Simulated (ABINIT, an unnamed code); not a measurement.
## Converging GW for WS2 (Tungstenite) in ABINIT

Aim: raise bands and screening cutoff together for WS2 (Tungstenite) and follow gap and time.

Calculated with ABINIT 10.8.3; PBE and many-body steps on it, plane waves.

## (1) The structure

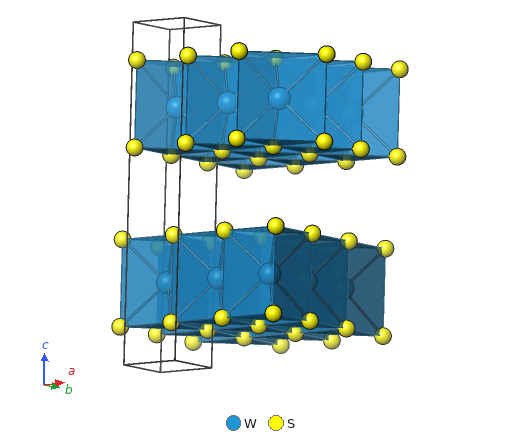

Start, viewed slightly off an axis; tungsten blue, sulfur yellow. 3×3×1 cells are drawn. Some periodic images of atoms are drawn too.

As a file:

```cif
data_structure
_symmetry_space_group_name_H-M 'P6_3/mmc'
_symmetry_Int_Tables_number 194
_cell_length_a 3.1532
_cell_length_b 3.1532
_cell_length_c 12.3230
_cell_angle_alpha 90.000
_cell_angle_beta 90.000
_cell_angle_gamma 120.000
_cell_volume 106.11
loop_
_atom_site_label
_atom_site_type_symbol
_atom_site_symmetry_multiplicity
_atom_site_Wyckoff_symbol
_atom_site_fract_x
_atom_site_fract_y
_atom_site_fract_z
_atom_site_occupancy
W1 W 2 c 0.33333 0.66667 0.25000 1
S1 S 4 f 0.33333 0.66667 0.62250 1
```

The cell and positions come from the Crystallography Open Database and are kept as given unless a step says otherwise. Spin-orbit coupling is left out unless a step names it.

## (2) Empty states on the mesh, 6×6×1 mesh, 715 bands

This step: ABINIT 10.8.3; DFT, PBE, plane waves, norm-conserving pseudopotentials.

The sums over transitions need many empty states on a uniform mesh; this step solves for them.

run.abi

```
acell 3*1.0 Angstrom
rprim 
  3.153199999992 0.000000000002 0.000000000000
  -1.576599999998 2.730751303206 0.000000000000
  0.000000000000 0.000000000000 12.323000000000
ntypat 2
znucl 74 16
natom 6
typat 1 1 2 2 2 2
xred 
  0.333333333333 0.666666666667 0.250000000000
  0.666666666667 0.333333333333 0.750000000000
  0.333333333333 0.666666666667 0.622500000000
  0.666666666667 0.333333333333 0.122500000000
  0.333333333333 0.666666666667 0.877500000000
  0.666666666667 0.333333333333 0.377500000000
pp_dirpath "pseudos"
pseudos "W.upf, S.upf"
ecut 31
ngkpt 6 6 1
nshiftk 1
shiftk 0 0 0
kptopt 1
chksymbreak 0
irdden 1
istwfk *1
nband 715
prtvol 0
optdriver 6
gwr_task "HDIAGO"
paral_kgb 0
occopt 1
indata_prefix "in"
outdata_prefix "out"
tmpdata_prefix "tmp"
```

Launch:

```
OMP_NUM_THREADS=1 mpirun -n 8 abinit run.abi > log
```

The program printed:

```text
.Version 10.8.3 of ABINIT. v10.8.2 released Aug 2026.

 Symmetries : space group P6_3/m m c (#194); Bravais hP (primitive hexag.)
[... echo of the input left out ...]
== DATASET  1 ==================================================================
-   mpi_nproc: 8, omp_nthreads: 1 (-1 if OMP is not activated)

--- !DatasetInfo
iteration_state: {dtset: 1, }
dimensions: {natom: 6, nkpt: 7, mband: 715, nsppol: 1, nspinor: 1, nspden: 1, mpw: 5929, }
cutoff_energies: {ecut:  31.0, pawecutdg:  -1.0, }
[...]
Indirect band gap semiconductor
 Fundamental gap:     0.981 (eV)
   VBM:     9.509 (eV) at k: [ 0.0000E+00,  0.0000E+00,  0.0000E+00]
   CBM:    10.490 (eV) at k: [ 1.6667E-01,  1.6667E-01,  0.0000E+00]
 Direct gap:         1.837 (eV) at k: [ 3.3333E-01,  3.3333E-01,  0.0000E+00]

== END DATASET(S) ==============================================================
================================================================================

 -outvars: echo values of variables after computation  --------
           etotal      0.0000000000E+00
            nband         715
             nkpt           7
          spgroup         194
 [... the other variables as echoed above ...]

 Calculation completed.
```

Elapsed: 2.3 min, on 8 MPI ranks of Arm Neoverse V2, shared host; peak memory 15 GiB; 18 min of CPU time.

Numbers from this step:

* gap: 0.9806 eV
* k of the valence top: 0, 0, 0
* k of the conduction bottom: 0.1667, 0.1667, 0
* least direct gap: 1.837 eV
* k points computed: 7
* lowest point of the top converged band, above the valence top: 182.8238 eV

On this mesh the gap is 0.981 eV.

The density comes from a self-consistent run that is not shown.

## (3) Screening, 6×6×1 mesh, 111 bands, screening to 95.2 eV

The RPA dielectric matrix is built and inverted for each q.

This step: RPA screening on PBE, plane waves, norm-conserving pseudopotentials.

Changes to run.abi since step 2:

```diff
@@ -24,10 +24,11 @@
 chksymbreak 0
-irdden 1
 istwfk *1
-nband 715
-prtvol 0
-optdriver 6
-gwr_task "HDIAGO"
-paral_kgb 0
 occopt 1
+irdwfk 1
+optdriver 3
+nband 111
+ecuteps 3.5
+inclvkb 2
+awtr 1
+symchi 1
 indata_prefix "in"
```

The program printed:

```text
.Version 10.8.3 of ABINIT. v10.8.2 released Aug 2026.

 Symmetries : space group P6_3/m m c (#194); Bravais hP (primitive hexag.)
[... echo of the input left out ...]
== DATASET  1 ==================================================================
-   mpi_nproc: 8, omp_nthreads: 1 (-1 if OMP is not activated)

--- !DatasetInfo
iteration_state: {dtset: 1, }
dimensions: {natom: 6, nkpt: 7, mband: 111, nsppol: 1, nspinor: 1, nspden: 1, mpw: 5929, }
cutoff_energies: {ecut:  31.0, pawecutdg:  -1.0, }
electrons: {nelect:   5.20000000E+01, charge:   0.00000000E+00, occopt:   1.00000000E+00, tsmear:   1.00000000E-02, }

 SCREENING: Calculation of the susceptibility and dielectric matrices

 Based on a program developped by R.W. Godby, V. Olevano, G. Onida, and L. Reining.
 Incorporated in ABINIT by V. Olevano, G.-M. Rignanese, and M. Torrent.
.Using double precision arithmetic ; gwpc =  8

[... cell and pseudopotentials left out ...]
--------------------------------------------------------------------------------

 ==== K-mesh for the wavefunctions ====
 Number of points in the irreducible wedge :     7
[... list of points left out ...]
 Together with 24 symmetry operations and time-reversal symmetry
 yields    36 points in the full Brillouin Zone.

 ==== Q-mesh for the screening function ====
 Number of points in the irreducible wedge :     7
[... list of points left out ...]
 Together with 24 symmetry operations and time-reversal symmetry
 yields    36 points in the full Brillouin Zone.

 setmesh: FFT mesh size selected  =    18x   18x   80
          total number of points  =        25920

 vcoul_init : cutoff-mode = AUXILIARY_FUNCTION
 q-points for optical limit:   1
     1)      0.000010    0.000020    0.000030

- screening: taking advantage of time-reversal symmetry
- Maximum band index for partially occupied states nbvw = 26
- Remaining bands to be divided among processors   nbcw = 85
- Number of bands treated by each node ~10

 Number of electrons calculated from density =   52.0000; Expected =   52.0000
 average of density, n =  0.072620
 r_s =    1.4869
 omega_plasma =   25.9946 [eV]

 calculating chi0 at frequencies [eV] :
  1    0.000000E+00    0.000000E+00
  2    0.000000E+00    2.599465E+01

--------------------------------------------------------------------------------
  q-point number  1        q = ( 0.000000, 0.000000, 0.000000) [r.l.u.]
--------------------------------------------------------------------------------
[... chi0 elements left out ...]
 For q-point:  0.000010 0.000020 0.000030
  dielectric constant =  13.7522
  dielectric constant without local fields =  15.0699

  Average fulfillment of the sum rule on Im[epsilon] for q-point    1 :     75.05  [%]
[... wings left out ...]
  q-point number  2        q = ( 0.166667, 0.000000, 0.000000) [r.l.u.]
--------------------------------------------------------------------------------
[... chi0 elements left out ...]
  Average fulfillment of the sum rule on Im[epsilon] for q-point    2 :     78.72  [%]

 [... 5 further q-points ...]
```

Elapsed: 31 s, on 8 MPI ranks; peak memory 2.1 GiB; 4.1 min of CPU time.

Numbers from this step:

* ε∞ with local fields, on this mesh, along the program's q direction: 13.75
* the same without local fields: 15.07
* plasma frequency: 25.99 eV
* plane waves in the screening matrix: 229

Local fields lower ε∞ by 9 %. On a Γ-centred mesh this coarse the value itself is usually too large, while a short band sum pulls it down.

## (4) 111 bands, 95.2 eV

The self-energy is evaluated for the states that the input lists, and the levels follow from it, in one-shot runs by the linearised quasiparticle equation.

This step: G0W0 on PBE, plane waves, norm-conserving pseudopotentials.

Changes to run.abi since step 3:

```diff
@@ -27,8 +27,19 @@
 irdwfk 1
-optdriver 3
+optdriver 4
 nband 111
+gwcalctyp 0
+ecutsigx 31
+symsigma 1
+nkptgw 3
+kptgw 
+  0.0000000000 0.0000000000 0.0000000000
+  0.1666666667 0.1666666667 0.0000000000
+  0.3333333333 0.3333333333 0.0000000000
+bdgw 
+  25 28
+  25 28
+  25 28
 ecuteps 3.5
-inclvkb 2
-awtr 1
-symchi 1
+irdscr 1
+ppmodel 1
 indata_prefix "in"
```

The program printed:

```text
.Version 10.8.3 of ABINIT. v10.8.2 released Aug 2026.

 Symmetries : space group P6_3/m m c (#194); Bravais hP (primitive hexag.)
[... echo of the input left out ...]
== DATASET  1 ==================================================================
-   mpi_nproc: 8, omp_nthreads: 1 (-1 if OMP is not activated)

--- !DatasetInfo
iteration_state: {dtset: 1, }
dimensions: {natom: 6, nkpt: 7, mband: 111, nsppol: 1, nspinor: 1, nspden: 1, mpw: 5929, }
cutoff_energies: {ecut:  31.0, pawecutdg:  -1.0, }
electrons: {nelect:   5.20000000E+01, charge:   0.00000000E+00, occopt:   1.00000000E+00, tsmear:   1.00000000E-02, }

 SIGMA: Calculation of the GW corrections

 Based on a program developped by R.W. Godby, V. Olevano, G. Onida, and L. Reining.
 Incorporated in ABINIT by V. Olevano, G.-M. Rignanese, and M. Torrent.
.Using double precision arithmetic ; gwpc =  8

[... cell and pseudopotentials left out ...]
--------------------------------------------------------------------------------

 ==== K-mesh for the wavefunctions ====
 Number of points in the irreducible wedge :     7
[... list of points left out ...]
 Together with 24 symmetry operations and time-reversal symmetry
 yields    36 points in the full Brillouin Zone.

 ==== Q-mesh for screening function ====
 Number of points in the irreducible wedge :     7
[... list of points left out ...]
 Together with 24 symmetry operations and time-reversal symmetry
 yields    36 points in the full Brillouin Zone.

 vcoul_init : cutoff-mode = AUXILIARY_FUNCTION
 q-points for optical limit:   1
     1)      0.000010    0.000020    0.000030
 setmesh: FFT mesh size selected  =    25x   25x  120
          total number of points  =        75000

 Number of electrons calculated from density =   52.0000; Expected =   52.0000
 average of density, n =  0.072620
 r_s =    1.4869
 omega_plasma =   25.9946 [eV]

 === KS Band Gaps ===
  >>>> For spin  1
   Minimum direct gap =   1.8369 [eV], located at k-point      :   0.3333  0.3333  0.0000
   Fundamental gap    =   0.9806 [eV], Top of valence bands at :   0.0000  0.0000  0.0000
                                       Bottom of conduction at :   0.1667  0.1667  0.0000
 SIGMA fundamental parameters:
 PLASMON POLE MODEL  1
 number of plane-waves for SigmaX                 5885
 number of plane-waves for SigmaC and W            229
 number of plane-waves for wavefunctions          5885
 number of bands                                   111
 number of independent spin polarizations            1
 number of spinorial components                      1
 number of k-points in IBZ                           7
 number of q-points in IBZ                           7
 number of symmetry operations                      24
 number of k-points in BZ                           36
 number of q-points in BZ                           36
 number of frequencies for dSigma/dE                 9
 frequency step for dSigma/dE [eV]                0.25
 number of omega for Sigma on real axis              0
 max omega for Sigma on real axis  [eV]           0.00
 zcut for avoiding poles [eV]                     0.10

 EPSILON^-1 parameters (SCR file):
 dimension of the eps^-1 matrix on file            229
 dimension of the eps^-1 matrix used               229
 number of plane-waves for wavefunctions          5885
 number of bands                                   111
 number of q-points in IBZ                           7
 number of frequencies                               2
 number of real frequencies                          1
 number of imag frequencies                          1

 matrix elements of self-energy operator (all in [eV])

 Perturbative Calculation

--- !SelfEnergy_ee
iteration_state: {dtset: 1, }
kpoint     : [   0.000,    0.000,    0.000, ]
spin       : 1
KS_gap     :    2.311
QP_gap     :    2.771
Delta_QP_KS:    0.460
data: !SigmaeeData |
     Band     E0 <VxcDFT>   SigX SigC(E0)      Z dSigC/dE  Sig(E)    E-E0       E
       25   8.288 -14.458 -15.573   1.531   0.793  -0.262 -14.128   0.329   8.617
       26   9.509 -15.590 -16.105   1.102   0.791  -0.264 -15.125   0.464   9.973
       27  11.820 -15.225 -10.553  -3.506   0.793  -0.261 -14.300   0.925  12.744
       28  11.820 -15.225 -10.553  -3.506   0.793  -0.261 -14.300   0.925  12.744

--- !SelfEnergy_ee
iteration_state: {dtset: 1, }
kpoint     : [   0.167,    0.167,    0.000, ]
spin       : 1
KS_gap     :    2.486
QP_gap     :    2.838
Delta_QP_KS:    0.352
data: !SigmaeeData |
     Band     E0 <VxcDFT>   SigX SigC(E0)      Z dSigC/dE  Sig(E)    E-E0       E
       25   7.976 -15.191 -16.569   1.856   0.788  -0.269 -14.814   0.377   8.353
       26   8.004 -15.258 -16.559   1.816   0.789  -0.268 -14.852   0.406   8.410
[...]
--- !SelfEnergy_ee
iteration_state: {dtset: 1, }
kpoint     : [   0.333,    0.333,    0.000, ]
spin       : 1
KS_gap     :    1.837
QP_gap     :    2.424
Delta_QP_KS:    0.587
data: !SigmaeeData |
     Band     E0 <VxcDFT>   SigX SigC(E0)      Z dSigC/dE  Sig(E)    E-E0       E
[...]
26   8.977 -15.421 -15.957   1.147   0.792  -0.262 -14.937   0.484   9.461
       27  10.814 -16.363 -11.961  -3.056   0.796  -0.257 -15.292   1.071  11.885
       28  10.814 -16.363 -11.961  -3.056   0.796  -0.257 -15.292   1.071  11.885

== END DATASET(S) ==============================================================
================================================================================

 -outvars: echo values of variables after computation  --------
           etotal      0.0000000000E+00
            nband         111
             nkpt           7
          spgroup         194
 [... the other variables as echoed above ...]

 Calculation completed.
```

Wall time 8.7 s (8 MPI ranks); peak memory 1.3 GiB.

Numbers from this step:

* G0W0 gap on the points computed: 1.275 eV
* starting gap on the mesh: 0.9806 eV
* k of the valence top: 0, 0, 0
* k of the conduction bottom: 0.1667, 0.1667, 0
* Z at the valence top: 0.791
* Z at the conduction bottom: 0.799
* least direct G0W0 gap on the computed points: 2.424 eV

The gap on the mesh goes from 0.98 eV to 1.27 eV, a correction of +0.29 eV.

## (5) Screening, 6×6×1 mesh, 303 bands, screening to 176.9 eV

This step: RPA screening on PBE, plane waves, norm-conserving pseudopotentials.

Changes to run.abi since step 4:

```diff
@@ -27,19 +27,8 @@
 irdwfk 1
-optdriver 4
-nband 111
-gwcalctyp 0
-ecutsigx 31
-symsigma 1
-nkptgw 3
-kptgw 
-  0.0000000000 0.0000000000 0.0000000000
-  0.1666666667 0.1666666667 0.0000000000
-  0.3333333333 0.3333333333 0.0000000000
-bdgw 
-  25 28
-  25 28
-  25 28
-ecuteps 3.5
-irdscr 1
-ppmodel 1
+optdriver 3
+nband 303
+ecuteps 6.5
+inclvkb 2
+awtr 1
+symchi 1
 indata_prefix "in"
```

The program printed:

```text
.Version 10.8.3 of ABINIT. v10.8.2 released Aug 2026.

 Symmetries : space group P6_3/m m c (#194); Bravais hP (primitive hexag.)
[... echo of the input left out ...]
== DATASET  1 ==================================================================
-   mpi_nproc: 8, omp_nthreads: 1 (-1 if OMP is not activated)

--- !DatasetInfo
iteration_state: {dtset: 1, }
dimensions: {natom: 6, nkpt: 7, mband: 303, nsppol: 1, nspinor: 1, nspden: 1, mpw: 5929, }
cutoff_energies: {ecut:  31.0, pawecutdg:  -1.0, }
electrons: {nelect:   5.20000000E+01, charge:   0.00000000E+00, occopt:   1.00000000E+00, tsmear:   1.00000000E-02, }

 SCREENING: Calculation of the susceptibility and dielectric matrices

 Based on a program developped by R.W. Godby, V. Olevano, G. Onida, and L. Reining.
 Incorporated in ABINIT by V. Olevano, G.-M. Rignanese, and M. Torrent.
.Using double precision arithmetic ; gwpc =  8

[... cell and pseudopotentials left out ...]
--------------------------------------------------------------------------------

 ==== K-mesh for the wavefunctions ====
 Number of points in the irreducible wedge :     7
[... list of points left out ...]
 Together with 24 symmetry operations and time-reversal symmetry
 yields    36 points in the full Brillouin Zone.

 ==== Q-mesh for the screening function ====
 Number of points in the irreducible wedge :     7
[... list of points left out ...]
 Together with 24 symmetry operations and time-reversal symmetry
 yields    36 points in the full Brillouin Zone.

 setmesh: FFT mesh size selected  =    20x   20x   90
          total number of points  =        36000

 vcoul_init : cutoff-mode = AUXILIARY_FUNCTION
 q-points for optical limit:   1
     1)      0.000010    0.000020    0.000030

- screening: taking advantage of time-reversal symmetry
- Maximum band index for partially occupied states nbvw = 26
- Remaining bands to be divided among processors   nbcw = 277
- Number of bands treated by each node ~34

 Number of electrons calculated from density =   52.0000; Expected =   52.0000
 average of density, n =  0.072620
 r_s =    1.4869
 omega_plasma =   25.9946 [eV]

 calculating chi0 at frequencies [eV] :
  1    0.000000E+00    0.000000E+00
  2    0.000000E+00    2.599465E+01

--------------------------------------------------------------------------------
  q-point number  1        q = ( 0.000000, 0.000000, 0.000000) [r.l.u.]
--------------------------------------------------------------------------------
[... chi0 elements left out ...]
 For q-point:  0.000010 0.000020 0.000030
  dielectric constant =  13.5116
  dielectric constant without local fields =  15.0823

  Average fulfillment of the sum rule on Im[epsilon] for q-point    1 :     91.01  [%]
[... wings left out ...]
  q-point number  2        q = ( 0.166667, 0.000000, 0.000000) [r.l.u.]
--------------------------------------------------------------------------------
[... chi0 elements left out ...]
  Average fulfillment of the sum rule on Im[epsilon] for q-point    2 :     92.49  [%]

 [... 5 further q-points ...]
```

The job ended after 3 min (8 MPI ranks; peak memory 3.4 GiB).

This step gave:

```
ε∞ with local fields, on this mesh, along the program's q direction : 13.51
the same without local fields                                       : 15.08
plasma frequency                                                    : 25.99 eV
plane waves in the screening matrix                                 : 573
```

(Part 1 of 2 ends here.)

[Paths, hosts, dates, memory and timing lines, banners, echoed tables and standing remarks are left out of the program output.]

[Logs are printed without paths, hosts, clocks, repeated set-up lines and the standing remarks that a program may print on its own settings, such as how far it seeks lower states.]

[Runs of the session that timed out or met a known fault of the program may be left out.]

[Hosts, paths, dates, database ids (printed as entryN), source tags and the programs' standing remarks are cut or masked in the printed files.]

[G0W0 gaps are taken among the corrected bands and points alone; a level outside them can change the order at an edge.]

[Where the unnamed code stands beside ABINIT at settings called matched, ABINIT's density can come from a denser mesh and the files from another edition; pairs whose starting gaps differed by over 0.03 eV were left out, so agreement reads better than it is.]
